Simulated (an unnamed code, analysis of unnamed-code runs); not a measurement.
# The vacancy V_H in MgH2 (P4_2/mnm) at charge 0, part 2 of 2

How does the lattice of MgH2 (P4_2/mnm) respond to V_H at charge 0, and which states lie at the filling edge? The model is a cell of 72 host atoms with 1 H taken out.

unnamed code; plane-wave PAW DFT, r2SCAN; relaxation and single points of a defect supercell.

So far: Set-up; Relaxing the atoms, r2SCAN.

### Step 3. Single point on the relaxed structure

Level of this step: plane-wave PAW DFT, r2SCAN; single point of a neutral defect supercell on the structure relaxed with r2SCAN (unnamed code).

This run also reports how far each state near the gap is spread, and the spin density at the nuclei.

Contents of q0_M1.point/input.yaml:

```yaml
crystal:
  checkpoint: "../q0_M1.relax_smeared.run"
  host: checkpoint
basis:
  ecutwfc: 500
  xc_grid: 2
hamiltonian:
  xc: r2scan
kpoints:
  mp_grid: { grid: [1, 1, 1] }
magnetization:
  spin_polarized: true
  initial_magnetization: 1
  spin_locking: { lock_magnetization: hard }
scf:
  occupations: { method: fermi_dirac, width: 0.01 }
  max_iter: 100
output:
  forces: true
  eigenvalues: true
  charged_corrections:
    epsilon: [4.16, 4.16, 4.21]
    static_epsilon: [11.89, 11.89, 8.5]
    defect_position: [0.402304, 0.597696, 0.5]
  eigenstates: { localisation: true }
  populations: true
  efg: {}
  band_densities: [{ bands: [v1, v1] }, { bands: [c1, c1] }]
  write_density: true
  write_potential: true
  volumetric_format: npy
checkpoint:
  read: "../q0_M1.relax_smeared.run"
  write: "../q0_M1.point.run"
  compress: false
  write_wavefunctions: false
  write_every: 100000
```

The run is started by

```sh
$ dft run input.yaml --threads 4 --pin off --max-ram 7536MiB --backend cpu --events-out ev --progress --plain --runs-dir out
```

Numbers of over 12 decimals in the logs are rounded to 6 here.

The program printed:

```text
[...]
crystal.checkpoint: the structure is that of <dir>, a `relax` run, at its step 5: its result, under r2scan at a charge of 0 e; 71 atoms read, 0 with a starting moment; crystal.structure_sha256 for this input is
[...]
Crystal: 71 atoms, lattice volume = 723.315 Å³
Basis set: ecut = 500 eV, 18333 PW (Γ), exchange–correlation on 144×144×144 points (8 copies of the dense FFT grid, shifted against one another)
Bands: 215, of which v1, the nominal top of the filled ones, is band 144 counted from 1 (143 counted from 0)
Symmetry: 1 space group operations
[...]
k-points: 1
[...]
Stability of the state it starts from, as read at its close in the collinear treatment: not read, because the mixer in use, unlike msr1, does not test its closes by its own steps (another_mixer); its run was given moments
Starting moments: Σ|m| = 1 μB on 71 of 71 sites; this step starts from the density that it was given
[...]
SCF iter   1: F=—  HF=-46999.837189 eV  |F-HF|=—  |Δ(HF+E_count)|=         —  Δρ=1.13e-6 (↑1.13e-6 ↓1.11e-6)  dr2=2.66e-8  dr2_τ=1.80e-10  dr2_m=7.32e-12  M=1.000 μB ∫|m|=1.090 μB  β_m=1.20  ethr=2.94e-11  ⟨swp⟩=3.5  Hψ=1045  notcnv=0
[...]
SCF iter   2: F=-46999.837189 eV  HF=-46999.837189 eV  |F-HF|=1.66e-8  |Δ(HF+E_count)|=   1.26e-8  Δρ=8.40e-7 (↑8.38e-7 ↓8.40e-7)  dr2=1.53e-8  dr2_τ=1.01e-10  dr2_m=5.19e-13  M=1.000 μB ∫|m|=1.090 μB  ethr=9.28e-12  ⟨swp⟩=6.0  Hψ=1439  notcnv=0
SCF 1 converged in 2 iterations: F = -46999.837189 eV  dr2 = 1.53e-8
[...]
this state was not tested for a lower state beside it, because the mixer in use, unlike msr1, does not test its closes by its own steps (another_mixer; see scf.mixing.algorithm and scf.lower_state_search)
SCF converged after 2 iterations
Magnetization: 1.0000 μB (144.0000 up, 143.0000 down)
Absolute magnetization: 1.0893 μB (∫|ρ↑−ρ↓|, with the PAW one-centre terms)
[...]
Per-site moments (μB) at R_I (Å): [(0.000875708, 0.797599), (0.000341066, 0.796411), (0.00184105, 0.799440), [... 68 left out ...]
Free energy (F): -46999.837189 eV
[...]
Internal energy: -46999.837189 eV  (E = F + TS)
E sigma→0 (E₀):  -46999.837189 eV
Fermi energy:    4.892136 (↑ 5.472585, ↓ 3.464488) eV
[...]
--- Forces (eV/Å), atoms counted from 1 ---
  atom   1  Mg     0.00095767     0.00055684     0.00074121
  atom   2  Mg     0.00012215     0.00032332     0.00036143
  [... 22 atoms left out ...]
  atom  25  Mg     0.00240575    -0.00251038    -0.00035051
  [... 1 atom left out ...]
  atom  27  H     -0.00010324     0.00122780    -0.00102367
  atom  28  H     -0.00124182     0.00014325    -0.00091683
  [... 3 atoms left out ...]
  atom  32  H     -0.00054102     0.00120575     0.00054247
  [... 1 atom left out ...]
  atom  34  H     -0.00074140     0.00039130     0.00048596
  [... 12 atoms left out ...]
  atom  47  H      0.00179381    -0.00207788     0.00019426
  [... 13 atoms left out ...]
  atom  61  Mg    -0.00143085     0.00170907     0.00268003
  [... 2 atoms left out ...]
  atom  64  H      0.00136527     0.00074266    -0.00047313
  [... 2 atoms left out ...]
  atom  67  Mg    -0.00139166     0.00100478    -0.00259466
  [... 2 atoms left out ...]
  atom  70  H      0.00100432     0.00060265     0.00110312
  [... 1 atom left out ...]
  max |Σ_I F_I| component: 1.16e-2 eV/Å
--- PAW observables at the nuclei: V_zz in 10²¹ V/m², potentials from the cell's mean, atoms counted from 1 ---
  [... 48 lines on atoms farther from the defect left out ...]
  atom  25  Mg V_zz =    -0.914984   η = 0.3820   by run symmetry: allowed
            electrostatic potential = -1097.988565 V   contact ρ = 7782.647258 e/Å³   contact ρ_s (e/Å³): all electrons +0.703113, valence +0.693001
  [... 2 lines on atoms farther from the defect left out ...]
  atom  27  H  V_zz =    -0.545553   η = 0.5953   by run symmetry: allowed
[...]
atom  28  H  V_zz =    -0.545563   η = 0.5950   by run symmetry: allowed
[...]
atom  32  H  V_zz =    -0.545636   η = 0.5954   by run symmetry: allowed
[...]
atom  34  H  V_zz =    -0.545531   η = 0.5957   by run symmetry: allowed
[...]
atom  47  H  V_zz =    -0.515667   η = 0.3830   by run symmetry: allowed
[...]
atom  61  Mg V_zz =    +0.857437   η = 0.4459   by run symmetry: allowed
[...]
atom  64  H  V_zz =    -0.537539   η = 0.5858   by run symmetry: allowed
[...]
atom  67  Mg V_zz =    +0.856232   η = 0.4473   by run symmetry: allowed
[...]
atom  70  H  V_zz =    -0.537562   η = 0.5855   by run symmetry: allowed
[...]
--- Band table (eV) ---
[...]
--- Löwdin populations: 71 sites ---
  site symbol       q [e]    m [muB]
     0     Mg      8.5175     0.0030
     1     Mg      8.5158     0.0003
  [... 22 atoms left out ...]
    24     Mg      8.6441     0.1485
  [... 1 atom left out ...]
    26      H      1.7064     0.0121
    27      H      1.7064     0.0121
  [... 3 atoms left out ...]
    31      H      1.7064     0.0121
  [... 1 atom left out ...]
    33      H      1.7064     0.0121
  [... 12 atoms left out ...]
    46      H      1.7037     0.0381
  [... 13 atoms left out ...]
    60     Mg      8.6489     0.1452
  [... 2 atoms left out ...]
    63      H      1.7061     0.0123
  [... 2 atoms left out ...]
    66     Mg      8.6490     0.1454
  [... 2 atoms left out ...]
    69      H      1.7061     0.0123
  [... 1 atom left out ...]
  spilling = 0.006441 (of n_electrons = 287.000000)
--- Band densities, each state counted as filled ---
  window                                       electrons  max residual (eV)  cut levels
  bands: [v1, v1]                    1.000000 + 1.000000             6.9e-5           0
  bands: [c1, c1]                    1.000000 + 1.000000             2.7e-5           0
```

The job ended after 12 s (4 threads of AMD EPYC 9R45, shared host; peak memory 1.7 GiB).

From eigenstates.tsv, first k-point; energies on the run's zero. The participation number counts the atoms that a state is spread over, of 71; bands count from 0.

```
spin  band  energy (eV)  occupation  participation  largest share on  share
down   137        1.205        1.00           17.3               H65   0.12
down   138        1.208        1.00           17.1               H18   0.11
down   139        1.208        1.00           17.1               H62   0.09
down   140        1.209        1.00           16.7               H10   0.15
down   141        1.209        1.00           17.2               H47   0.14
down   142        1.227        1.00           46.1               H45   0.06
down   143        5.696        0.00           15.3              Mg25   0.13
down   144        6.876        0.00           58.6               H47   0.02
down   145        7.414        0.00           59.7               Mg2   0.03
down   146        7.516        0.00           48.8              Mg19   0.03
down   147        7.533        0.00           62.2               Mg2   0.03
  up   138        1.185        1.00           16.8               H17   0.08
  up   139        1.191        1.00           14.2               H38   0.13
  up   140        1.192        1.00           18.8               H12   0.11
  up   141        1.200        1.00           16.8               H18   0.08
  up   142        1.213        1.00           38.5               H45   0.06
  up   143        4.089        1.00           10.6              Mg25   0.17
  up   144        6.856        0.00           58.9                H9   0.02
  up   145        7.391        0.00           65.6              Mg55   0.02
  up   146        7.492        0.00           44.4              Mg61   0.06
  up   147        7.507        0.00           55.6              Mg42   0.04
  up   148        7.512        0.00           49.0              Mg48   0.03
```

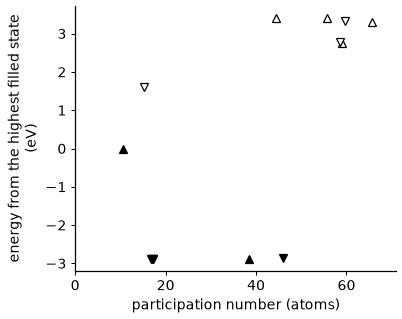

States next to the filling edge at the first k-point: energy against spread. Filled marks are occupied, open marks empty; triangles up and down are the spins.

Under r2SCAN at the zone centre alone, the highest filled state is spin up, spread over 11 of 71 atoms, and the lowest empty one, 1.61 eV above it, is spin down, spread over 15 of 71 atoms.

Valence electrons by atom (Löwdin), nearest atoms first, with the excess over far atoms of the same element, which can also hold differences between inequivalent host sites (the log counts sites from 0):

```
atom  distance from the centre (Å)  electrons  excess
Mg25                          1.93      8.644   0.127
Mg67                          1.96      8.649   0.132
Mg61                          1.96      8.649   0.131
 H47                          2.46      1.704  -0.006
 H32                          2.73      1.706  -0.003
 H27                          2.73      1.706  -0.003
 H28                          2.73      1.706  -0.003
 H34                          2.73      1.706  -0.003
```

The atoms' spheres hold 0.21 of the 1 μB, none over 0.03 μB.

Contact couplings A = (2/3) μ0 ge μB gN μN ρs / (2S h), for each element's most abundant magnetic isotope:

```
atom  isotope  distance from the centre (Å)  contact spin density (e/Å³)  A (MHz)
 H47       1H                          2.46                       0.0596     39.5
Mg67     25Mg                          1.96                        0.835    -33.9
Mg61     25Mg                          1.96                        0.833    -33.8
Mg25     25Mg                          1.93                        0.703    -28.5
 H32       1H                          2.73                       0.0316     21.0
 H27       1H                          2.73                       0.0316     20.9
 H28       1H                          2.73                       0.0316     20.9
 H34       1H                          2.73                       0.0316     20.9
 H15       1H                          2.74                       0.0303     20.1
  H9       1H                          2.74                       0.0303     20.0
```

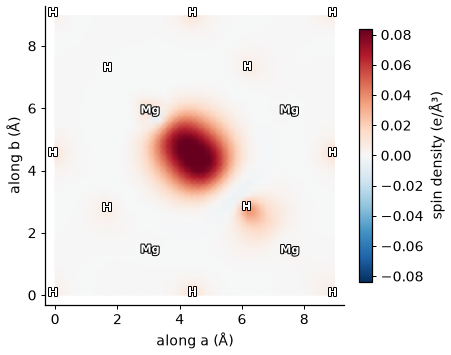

Spin density in the ab plane at fractional z = 0.500, through the centre, with atoms of Mg and H within 0.45 Å of it.

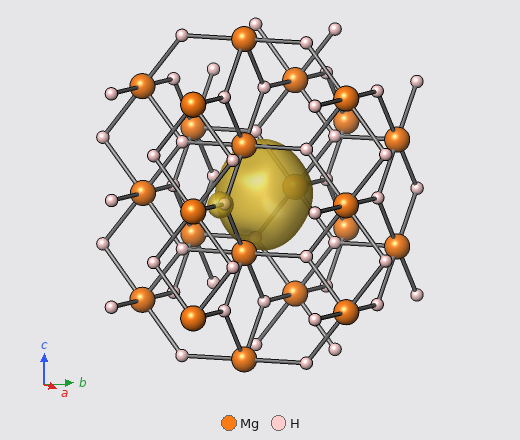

Surface of spin density = 0.021 e/Å³, which holds about 50 % of the integral of its size. Atoms within 5.5 Å of the centre are drawn.

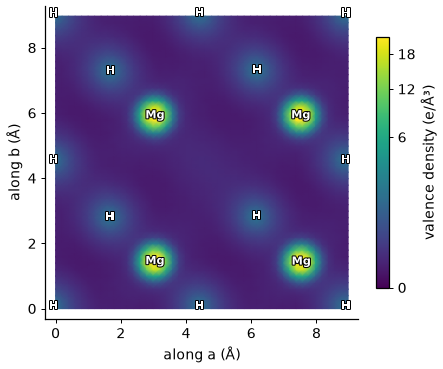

Valence density in the ab plane at fractional z = 0.500, through the centre, with atoms of Mg and H within 0.45 Å of it. It is the smooth field of the valence electrons, not physical close to the nuclei. The colour scale is stretched toward low values.

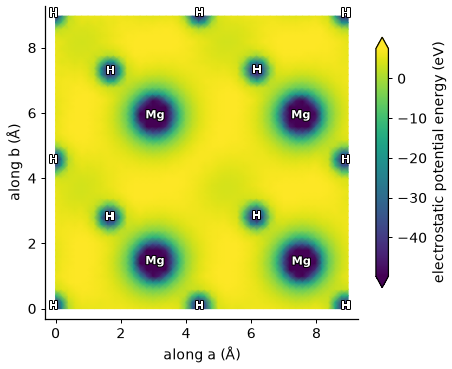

Electrostatic potential energy in the ab plane at fractional z = 0.500, through the centre, with atoms of Mg and H within 0.45 Å of it. With pseudopotentials it is smooth inside the atoms' cores, unlike the true potential.

From the caveats of place-levels on the r2SCAN run of this state at the zone centre alone, each cut to its opening words:

- charge 0 (1 μB): its only k-point is the zone centre, where a defect's energies can be off by tenths of an eV or more
- charge 0 (1 μB): flagged: stability check not made

### Step 4. Results

| Item | Value |
| --- | --- |
| charge | 0 |
| total moment | 1.00 μB, locked in the input |
| energy gained in the first finished relaxation of this state as set up | 0.47 eV, from the randomly displaced start |
| largest displacement from the ideal sites | 0.02 Å |
| atoms nearest to the centre | Mg 1.93, Mg 1.96, Mg 1.96, H 2.46, H 2.73, H 2.73, H 2.73, H 2.73, H 2.74, H 2.74, H 2.74, H 2.74 Å |
| highest filled state at the first k-point | spin up, spread over 11 of 71 atoms |
| lowest empty state at the first k-point | 1.61 eV above it, spin down, spread over 15 of 71 atoms |
| largest contact hyperfine coupling | 39 MHz (1H, H47) |

**Reading.** At charge 0 the cell relaxes by 0.47 eV from its start (a figure that depends in part on that start) in its first finished relaxation; after the last one (r2SCAN) atoms stand up to 0.02 Å from the ideal sites; at the first k-point the highest filled state is spread over 11 of 71 atoms and the lowest empty one lies 1.61 eV above it. place-levels (r2SCAN) holds charge 0 at 1 μB. The energy fell by 0.475 eV from the randomly displaced start; against the sites as typed, H47 ends farthest off, by 0.02 Å, once the mean shift is taken out. Limits: sampling at the zone centre alone can move energies of charged and open-shell states by tenths of an eV or more in cells of this size; the images are only 9.0 Å apart; r2SCAN makes the gap too small and tends to spread out bound carriers.

[Logs are printed without paths, hosts, clocks, repeated set-up lines and the standing remarks that a program may print on its own settings, such as how far it seeks lower states.]

[Hosts, paths, dates, database ids (printed as entryN), source tags and the programs' standing remarks are cut or masked in the printed files.]

[A defect's name tells the site on which it was built; relaxed atoms can leave that site.]

[For some hosts the program warned that the k-mesh of the response run may be too coarse for force constants and the static dielectric constant; such warnings are not shown here.]
